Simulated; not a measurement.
# An interface of ZrB2 on BP, part 3 of 4

Aim: for BP, relax bulk ZrB2, strain ZrB2 to the base's plane, then build the interface, and read its line-up and energy.

DFT r2SCAN, scalar-relativistic, plane waves, PAW.

### 9 Changed: symmetry.detect false, mp_grid.grid [6, 6, 5]

Contents of input.yaml:

```yaml
crystal:
  lattice:
    - [3.207813686, 0.0, 0.0]
    - [-1.603906843, 2.7780481427, 0.0]
    - [0.0, 0.0, 3.4975271783]
  atoms:
    - { symbol: Zr, position: [0.0, 0.0, 0.0] }
    - { symbol: B, position: [0.3333333333, 0.6666666667, 0.5] }
    - { symbol: B, position: [0.6666666667, 0.3333333333, 0.5] }
  symmetry: { detect: false }
basis:
  ecutwfc: 500
kpoints:
  mp_grid: { grid: [6, 6, 5] }
hamiltonian:
  xc: r2scan
scf:
  occupations: { method: gaussian, width: 0.1 }
output:
  forces: true
  eigenvalues: true
  stress: true
relax:
  adjacent_minimum: "off"
  f_tol: 0.01
  max_steps: 50
  cell: { fix: [a, b, gamma], stress_tol: 0.1 }
```

Launch:

```
> dft run input.yaml --threads 4 --pin off --max-ram 10240MiB --backend cpu --events-out ev --progress --plain --runs-dir out
```

The program printed:

```text
Warning: RAYON_NUM_THREADS=4 ignored (pool sized by the plan → 4); use --threads N
The last accepted step is kept in <dir> (removed where the run ends without a failure and the disk answers)
the start keeps a symmetry that the run doesn't impose, so 3 atoms are moved at random by 1.00e-2 Å, to let the relaxation leave a saddle point. relax.escape_saddle: false keeps them in place
Engine: dft, aarch64-unknown-linux-gnu
Pseudopotentials: kind: paw
Pseudopotential: Zr, paw, valence charge 12, recommended cutoff 500 eV (meta_gga), Zr.paw
Pseudopotential: B, paw, valence charge 3, recommended cutoff 500 eV (meta_gga), B.paw
Functional definition: r2SCAN
  parameter k0 = 0.174
  parameter k1 = 0.065
  parameter a1 = 4.9479
  exchange = r2scan_x(k0 = k0, k1 = k1, a1 = a1)
  correlation = r2scan_c
Crystal: 3 atoms, lattice volume = 31.168 Å³
Basis set: ecut = 500 eV, 787 PW (Γ), exchange–correlation on 96×96×108 points (64 copies of the dense FFT grid, shifted against one another)
Bands: 13, of which v1, the nominal top of the filled ones, is band 9 counted from 1 (8 counted from 0)
Symmetry: 1 space group operations
k-points: 92 of 180 (time reversal used)
Non-local potential: Zr, projectors of the file, l = 0: 3, l = 1: 2, l = 2: 2, l = 3: 2
Non-local potential: B, projectors of the file, l = 0: 2, l = 1: 2, l = 2: 1
PAW form: soft (Blöchl's): semilocal exchange-correlation on the pseudo side does not see the compensation charge
PAW frozen core: Zr, regenerated for the run's functional (the file was generated under x = pbe(κ = 0.804, μ = 0.2195149727645171), c = pbe(β = 0.06672455060314922))
PAW frozen core: B, regenerated for the run's functional (the file was generated under x = pbe(κ = 0.804, μ = 0.2195149727645171), c = pbe(β = 0.06672455060314922))
PAW one-centre angular grid: Zr, 590 points (default); XC on 160 Gauss nodes
PAW one-centre angular grid: B, 302 points (default); XC on 160 Gauss nodes
Initial density: superposition of atomic densities (neutral atoms: chi_scale 0, normalization atom), corrected by the library's trained network
Initial wavefunctions: pseudopotential atomic-orbital guess
Functional: x = r2scan, c = r2scan; τ floored in thin density (d = 2e-4 eV/Å³)
SCF iter   1: F=—  HF=-4511.193622 eV  |F-HF|=—  |Δ(HF+E_count)|=         —  Δρ=6.44e-3  dr2=8.42e-3  dr2_τ=2.27e-1  ethr=1.77e-3  ⟨swp⟩=5.3  Hψ=6465  notcnv=0
preconditioner: auto → none  [insulator: Δε(μ)=0.417 eV  Ē_g=9.378 eV  σ=0.100 eV  W_gap=0.61  n_scr=8 (ndim 8)  ℏωp=21.0 eV  f_vac=0.000  D(μ)=0.73/eV (n_scr^D=2)  ε∞_Penn≈6.0]
SCF iter   2: F=—  HF=-4511.266761 eV  |F-HF|=—  |Δ(HF+E_count)|=   7.31e-2  Δρ=3.66e-3  dr2=1.76e-3  dr2_τ=1.80e-4  ethr=4.68e-5  ⟨swp⟩=2.0  Hψ=3127  notcnv=0  defer=1
SCF iter   3: F=—  HF=-4511.267846 eV  |F-HF|=—  |Δ(HF+E_count)|=   1.08e-3  Δρ=6.40e-4  dr2=7.23e-5  dr2_τ=1.64e-5  ethr=9.79e-6  ⟨swp⟩=2.1  Hψ=1941  notcnv=0  defer=1
SCF iter   4: F=—  HF=-4511.267893 eV  |F-HF|=—  |Δ(HF+E_count)|=   4.69e-5  Δρ=2.82e-4  dr2=4.88e-5  dr2_τ=4.41e-6  ethr=4.02e-7  ⟨swp⟩=2.5  Hψ=1893  notcnv=0  defer=1
SCF iter   5: F=—  HF=-4511.267881 eV  |F-HF|=—  |Δ(HF+E_count)|=   1.14e-5  Δρ=6.54e-5  dr2=6.21e-7  dr2_τ=6.58e-8  ethr=2.71e-7  ⟨swp⟩=2.0  Hψ=1660  notcnv=0  defer=1
SCF iter   6: F=-4511.267883 eV  HF=-4511.267883 eV  |F-HF|=3.06e-8  |Δ(HF+E_count)|=   1.64e-6  Δρ=1.30e-5  dr2=3.00e-8  dr2_τ=1.35e-9  ethr=5.56e-10  ⟨swp⟩=6.2  Hψ=5956  notcnv=0
SCF 1 converged in 6 iterations: F = -4511.267883 eV  dr2 = 3.00e-8
relax step   1: F+E_penalty+E_count = -4511.26788311 eV  Δ(F+E_penalty+E_count) = +0.000e0 eV  max|allowed force component| = 2.441e-1 eV/Å  Δτ_max = 0.0000 Å  P = -2.577 GPa  Ω = 31.168 Å³  fix = [a, b, gamma]  reactions: a -5.133, b -5.282 GPa; gamma +2.878 GPa/rad  (6 SCF iters, dr2 threshold 1.00e-7 eV, accepted)
Crystal: 3 atoms, lattice volume = 31.537 Å³
Basis set: ecut = 500 eV, 799 PW (Γ), exchange–correlation on 96×96×108 points (64 copies of the dense FFT grid, shifted against one another)
Initial density: handed on by an earlier stage of this run
Initial wavefunctions: those handed on with the density
iter 1 solved again at ethr=1.24e-5 eV; its pass at ethr=3.10e-3 eV (dr2=2.23e-3 eV) is discarded
SCF iter   1: F=—  HF=-4511.249311 eV  |F-HF|=—  |Δ(HF+E_count)|=         —  Δρ=2.62e-3  dr2=2.24e-3  dr2_τ=3.54e-2  ethr=1.24e-5  ⟨swp⟩=1.5  Hψ=8323  notcnv=0
preconditioner: auto → none  [metal: Δε(μ)=0.055 eV  Ē_g=9.253 eV  σ=0.100 eV  W_gap=0.30  n_scr=8 (ndim 8)  ℏωp=20.9 eV  f_vac=0.000  D(μ)=0.70/eV (n_scr^D=2)]
SCF iter   2: F=—  HF=-4511.268888 eV  |F-HF|=—  |Δ(HF+E_count)|=   1.96e-2  Δρ=1.01e-3  dr2=1.87e-4  dr2_τ=1.40e-5  ethr=1.24e-5  ⟨swp⟩=2.0  Hψ=2027  notcnv=0
SCF iter   3: F=—  HF=-4511.268905 eV  |F-HF|=—  |Δ(HF+E_count)|=   1.66e-5  Δρ=3.44e-4  dr2=1.51e-5  dr2_τ=3.44e-6  ethr=1.04e-6  ⟨swp⟩=2.6  Hψ=1969  notcnv=0
SCF iter   4: F=—  HF=-4511.268913 eV  |F-HF|=—  |Δ(HF+E_count)|=   8.34e-6  Δρ=9.33e-5  dr2=1.16e-6  dr2_τ=2.26e-7  ethr=8.38e-8  ⟨swp⟩=2.7  Hψ=1955  notcnv=0
SCF iter   5: F=-4511.268914 eV  HF=-4511.268914 eV  |F-HF|=4.92e-8  |Δ(HF+E_count)|=   6.42e-7  Δρ=2.52e-5  dr2=1.61e-7  dr2_τ=3.22e-8  ethr=1.67e-9  ⟨swp⟩=6.3  Hψ=6145  notcnv=0
SCF 2 converged in 5 iterations: F = -4511.268914 eV  dr2 = 1.61e-7
relax step   2: F+E_penalty+E_count = -4511.26891378 eV  Δ(F+E_penalty+E_count) = -1.031e-3 eV  max|allowed force component| = 2.019e-1 eV/Å  Δτ_max = 0.0234 Å  P = -5.133 GPa  Ω = 31.537 Å³  energy of the carried Pulay correction = -2.124e-4 eV  fix = [a, b, gamma]  reactions: a -6.496, b -6.583 GPa; gamma +3.695 GPa/rad  (5 SCF iters, dr2 threshold 3.00e-7 eV, accepted)
Crystal: 3 atoms, lattice volume = 31.358 Å³
iter 1 solved again at ethr=2.63e-6 eV; its pass at ethr=3.10e-3 eV (dr2=4.73e-4 eV) is discarded
SCF iter   1: F=—  HF=-4511.267616 eV  |F-HF|=—  |Δ(HF+E_count)|=         —  Δρ=1.22e-3  dr2=4.54e-4  dr2_τ=7.44e-3  ethr=2.63e-6  ⟨swp⟩=2.0  Hψ=8169  notcnv=0
preconditioner: auto → none  [insulator: Δε(μ)=0.354 eV  Ē_g=9.308 eV  σ=0.100 eV  W_gap=0.51  n_scr=8 (ndim 8)  ℏωp=21.0 eV  f_vac=0.000  D(μ)=0.73/eV (n_scr^D=2)  ε∞_Penn≈6.1]
SCF iter   2: F=—  HF=-4511.272009 eV  |F-HF|=—  |Δ(HF+E_count)|=   4.39e-3  Δρ=4.65e-4  dr2=3.87e-5  dr2_τ=2.62e-6  ethr=2.52e-6  ⟨swp⟩=2.0  Hψ=2028  notcnv=0
SCF iter   3: F=—  HF=-4511.272015 eV  |F-HF|=—  |Δ(HF+E_count)|=   5.89e-6  Δρ=1.41e-4  dr2=2.50e-6  dr2_τ=5.51e-7  ethr=2.15e-7  ⟨swp⟩=2.5  Hψ=2026  notcnv=0
SCF iter   4: F=—  HF=-4511.272016 eV  |F-HF|=—  |Δ(HF+E_count)|=   1.43e-6  Δρ=3.75e-5  dr2=3.55e-7  dr2_τ=5.29e-8  ethr=1.67e-9  ⟨swp⟩=6.8  Hψ=6485  notcnv=0
SCF iter   5: F=-4511.272016 eV  HF=-4511.272016 eV  |F-HF|=1.39e-8  |Δ(HF+E_count)|=   1.46e-8  Δρ=1.37e-5  dr2=5.02e-8  dr2_τ=6.91e-9  ethr=1.67e-9  ⟨swp⟩=5.1  Hψ=5173  notcnv=0
SCF 3 converged in 5 iterations: F = -4511.272016 eV  dr2 = 5.02e-8
relax step   3: F+E_penalty+E_count = -4511.27201606 eV  Δ(F+E_penalty+E_count) = -3.102e-3 eV  max|allowed force component| = 2.629e-3 eV/Å  Δτ_max = 0.0107 Å  P = -3.943 GPa  Ω = 31.358 Å³  energy of the carried Pulay correction = -1.099e-4 eV  fix = [a, b, gamma]  reactions: a -5.927, b -5.923 GPa; gamma +3.419 GPa/rad  (5 SCF iters, dr2 threshold 3.00e-7 eV, accepted)
Initial wavefunctions: pseudopotential atomic-orbital guess (no wavefunctions were taken with the density)
iter 1 solved again at ethr=4.38e-8 eV; its pass at ethr=3.10e-3 eV (dr2=7.89e-6 eV) is discarded
SCF iter   1: F=—  HF=-4511.272120 eV  |F-HF|=—  |Δ(HF+E_count)|=         —  Δρ=2.74e-5  dr2=6.51e-8  dr2_τ=1.35e-7  ethr=4.38e-8  ⟨swp⟩=3.0  Hψ=9690  notcnv=0
preconditioner: auto → none  [insulator: Δε(μ)=0.357 eV  Ē_g=9.304 eV  σ=0.100 eV  W_gap=0.52  n_scr=8 (ndim 8)  ℏωp=21.0 eV  f_vac=0.000  D(μ)=0.73/eV (n_scr^D=2)  ε∞_Penn≈6.1]
SCF iter   2: F=—  HF=-4511.272121 eV  |F-HF|=—  |Δ(HF+E_count)|=   5.74e-7  Δρ=1.40e-5  dr2=1.14e-8  dr2_τ=1.26e-8  ethr=3.61e-10  ⟨swp⟩=2.7  Hψ=2014  notcnv=0
SCF iter   3: F=—  HF=-4511.272121 eV  |F-HF|=—  |Δ(HF+E_count)|=   9.66e-8  Δρ=7.52e-6  dr2=2.49e-9  dr2_τ=2.62e-9  ethr=6.31e-11  ⟨swp⟩=2.2  Hψ=1694  notcnv=0
SCF iter   4: F=—  HF=-4511.272121 eV  |F-HF|=—  |Δ(HF+E_count)|=   3.82e-8  Δρ=1.87e-6  dr2=1.55e-10  dr2_τ=1.72e-10  ethr=1.38e-11  ⟨swp⟩=2.7  Hψ=1932  notcnv=0
SCF iter   5: F=-4511.272121 eV  HF=-4511.272121 eV  |F-HF|=2.55e-11  |Δ(HF+E_count)|=   2.37e-9  Δρ=2.50e-7  dr2=4.05e-12  dr2_τ=2.64e-12  ethr=1.00e-12  ⟨swp⟩=4.1  Hψ=4127  notcnv=0
SCF 4 converged in 5 iterations: F = -4511.272121 eV  dr2 = 4.05e-12
relax step   4: F+E_penalty+E_count = -4511.27212074 eV  Δ(F+E_penalty+E_count) = -1.047e-4 eV  max|allowed force component| = 2.498e-3 eV/Å  Δτ_max = 0.0000 Å  P = -3.941 GPa  Ω = 31.358 Å³  fix = [a, b, gamma]  reactions: a -5.927, b -5.923 GPa; gamma +3.419 GPa/rad  stress off target by 2.72e-2 GPa on what of the cell is left free  SCF on the basis re-selected at this cell (its energy is not comparable with the rows above)  (5 SCF iters)
basis re-selected at this cell: Δ(F+E_penalty+E_count) = -1.047e-4 eV, ΔP = +0.002 GPa vs the last step (what re-selecting the basis moved, of the pressure what is left beyond the Pulay correction that the steps carried, after the strain that the cell walked since its last selection, with what the two solves' SCF thresholds leave and, on support functions, any second-order correction that the steps lacked; it is no measure of the basis error at this ecutwfc). This SCF's stress stands 2.72e-2 GPa from its target on what of the cell is left free (relax.cell.stress_tol is 1.00e-1 GPa) and its largest allowed force component is 2.50e-3 eV/Å (relax.f_tol is 1.00e-2 eV/Å): within both
WARN: the relaxation ended near the 24 symmetry operations of its rattled start. A stable structure does so, and so can a saddle point along a move or strain that wasn't checked. `relax.random_displacement` or `relax.escape_saddle: true` tries the moves, and a distorted `crystal.lattice` a strain
SCF converged after 5 iterations
Free energy (F): -4511.272121 eV
Harris-Foulkes:  -4511.272121 eV  (|F-HF|=2.55e-11)
Internal energy: -4511.268476 eV  (E = F + TS)
E sigma→0 (E₀):  -4511.270298 eV
Entropy (-TS):   -0.003645 eV (-1.215 meV/atom)
Fermi energy:    15.299826 eV
--- Per-component energies (eV) ---
  E_band       = -42.619846
  E_kinetic    = 432.204250
  E_local      = -563.426769  (includes V_loc(G=0)·N_el)
  E_nonlocal   = 99.465614
  E_hartree    = 177.596957
  E_xc         = -220.580692
  E_vxc        = -296.358497  (∫ρ·V_xc dr)
  E_paw        = -3130.618705  (= ΣΔE_a)
  E_vpaw       = -85.954454  (= ΣTr[D̂ρ^β])
  E_aug_tail   = 0.000005  (compensation charges beyond the density's cutoff)
  E_vtau       = 16.256096  (kinetic-family band-sum trace: ∫τ·v_τ [+ j·A + Jᵃ·Aᵃ] dr)
  E_ewald      = -1305.707509
  E_core_change = -0.201626  (= ΣΔE_core)
  E_smearing   = -0.003645  (= −TS)
  E_closure    = -0.000000  (closes the sum)
  Σ components = -4511.272121   (vs F -4511.272121, Δ=0.00e0)
--- Forces (eV/Å), atoms counted from 1 ---
  atom   1  Zr    -0.00090122     0.00249953    -0.00156073
  atom   2  B      0.00008806    -0.00017769     0.00096693
  atom   3  B      0.00081249    -0.00231734     0.00059517
  max |Σ_I F_I| component: 4.50e-6 eV/Å
--- Stress (GPa, compression-positive) ---
       -5.927704       0.000837       0.000608
        0.000837      -5.922758      -0.003538
        0.000608      -0.003538       0.026784
  P = ⅓ Tr σ = -3.9412 GPa (-39.412 kbar)
--- Band table (eV; the first three rows and the last of 92) ---
  k-point 0: bands = ["-34.8503", "-12.3349", "-11.8027", "-11.8027", "2.0659", "12.7361", "12.7371", "13.0166", "13.1160", "19.0987", "19.0989", "20.0665", "20.0672"]
  k-point 1: bands = ["-34.8430", "-12.4712", "-11.7929", "-11.7929", "2.6391", "10.6995", "13.1280", "13.1290", "15.3036", "17.2551", "17.2560", "18.9012", "18.9018"]
  k-point 2: bands = ["-34.8311", "-12.6824", "-11.7770", "-11.7770", "3.8417", "8.6386", "14.1454", "14.1467", "15.9569", "15.9579", "16.9112", "16.9115", "17.3752"]
  k-point 91: bands = ["-34.7241", "-12.6289", "-12.4484", "-11.9657", "5.1118", "7.8163", "10.8058", "11.5914", "13.1298", "18.2869", "20.8710", "20.9875", "21.7324"]
--- Relaxed structure (3 steps of the walk, 3 accepted, 1 SCFs on fresh bases) ---
  F+E_penalty+E_count = -4511.27212074 eV   max|allowed force component| = 2.498e-3 eV/Å   (the final SCF, on the basis selected at the relaxed cell)
  cell:  # Å, volume = 31.3583 Å³
    - [3.2078136859976802, 1.3518291671000486e-11, -3.85745542536938e-6]
    - [-1.603906842987133, 2.7780481426249977, 2.1400823652965546e-5]
    - [-4.205841270704708e-6, 2.4515120426749178e-5, 3.5188705192341048]
  atoms:
    - { symbol: Zr, position: [0.00027206446128536795, 0.000838661143844002, 0.0005768181405924759] }
    - { symbol: B, position: [0.3336138507835884, 0.6675525793927342, 0.500537274852947] }
    - { symbol: B, position: [0.6669560701067063, 0.3342623543276839, 0.5005474869867843] }
```

Wall time 10 s (4 threads of Arm Neoverse V2, shared host); peak memory 0.44 GiB.

| run | ending | energy change | pressure (GPa) | gap (eV) | force (eV/Å) | cycles | time |
| --- | --- | --- | --- | --- | --- | --- | --- |
| step 8 | converged | 0 | -4.7 | 0.00 | 0.00 | - | 6.5 s |
| variant | converged | +15.3 meV/atom | -3.9 | 0.00 | 0.00 | - | 10 s |

Changing the use of symmetry and k-point mesh moves the energy by +15.3 meV/atom, and the pressure goes from -4.7 to -3.9 GPa and the final volume goes from 31.44 to 31.36 Å³. The energy is not variational in the mesh, so the sign tells nothing. The other settings changed steer the path, not the converged energy, so the shift is the mesh's. Cost: 10 s against 6.5 s. The variant is not converged in its settings.

The pressure that remains comes from the held plane.

### 10 Single point of the strained film

Contents of input.yaml:

```yaml
crystal:
  lattice:
    - [3.207813686, 0.0, 0.0]
    - [-1.603906843, 2.7780481427, 0.0]
    - [0.0, 0.0, 3.5279162222]
  atoms:
    - { symbol: Zr, position: [0.0, 0.0, 0.0] }
    - { symbol: B, position: [0.3333333333, 0.6666666667, 0.5] }
    - { symbol: B, position: [0.6666666667, 0.3333333333, 0.5] }
basis:
  ecutwfc: 500
kpoints:
  mp_grid: { grid: [12, 12, 10] }
hamiltonian:
  xc: r2scan
scf:
  occupations: { method: gaussian, width: 0.1 }
output:
  forces: true
  stress: true
  eigenvalues: true
```

Launch:

```
> dft run input.yaml --threads 4 --pin off --max-ram 10240MiB --backend cpu --events-out ev --progress --plain --runs-dir out
```

The program printed, cut to the lines that bear on the results:

```text
[...]
SCF converged after 6 iterations
Free energy (F): -4511.317933 eV
[...]
E sigma→0 (E₀):  -4511.317080 eV
Entropy (-TS):   -0.001706 eV (-0.569 meV/atom)
Fermi energy:    15.678432 eV
[...]
--- Forces (eV/Å), atoms counted from 1 ---
  atom   1  Zr    -0.00000000    -0.00000000     0.00000000
  atom   2  B     -0.00000000     0.00000000    -0.00000000
  atom   3  B      0.00000000    -0.00000000     0.00000000
[...]
--- Stress (GPa, compression-positive) ---
       -6.984815       0.000000      -0.000000
        0.000000      -6.984815      -0.000000
       -0.000000      -0.000000      -0.067678
  P = ⅓ Tr σ = -4.6791 GPa (-46.791 kbar)
--- Band table (eV; the first three rows and the last of 114) ---
  k-point 0: bands = ["-34.9102", "-12.3801", "-11.8688", "-11.8688", "2.0398", "12.7201", "12.7201", "12.9758", "13.0528", "19.0454", "19.0454", "19.9842", "19.9842"]
[...]
```

It took 1.6 s on 4 threads of Arm Neoverse V2, shared host; peak memory 0.42 GiB.

### 11 The interface cell

9 atoms of ZrB2 (001) lie on 8 atoms of BP (111), repeated as a superlattice. The planes that meet are B and B at one interface, P and Zr at the other. The film is shifted by (0, 0) of the plane's vectors.

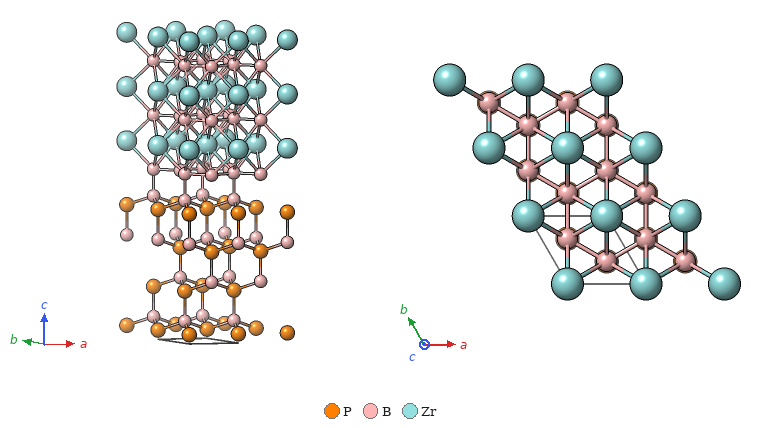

The stack as built, seen from the side (left, normal up) and from above (right); phosphorus orange, boron pink, zirconium light teal. 2×3 surface cells are drawn (two deep in side views), with atoms on the cell's edges repeated; the outline under the slab is one cell, and the vacuum is left out.

(Continued in part 4 of 4.)
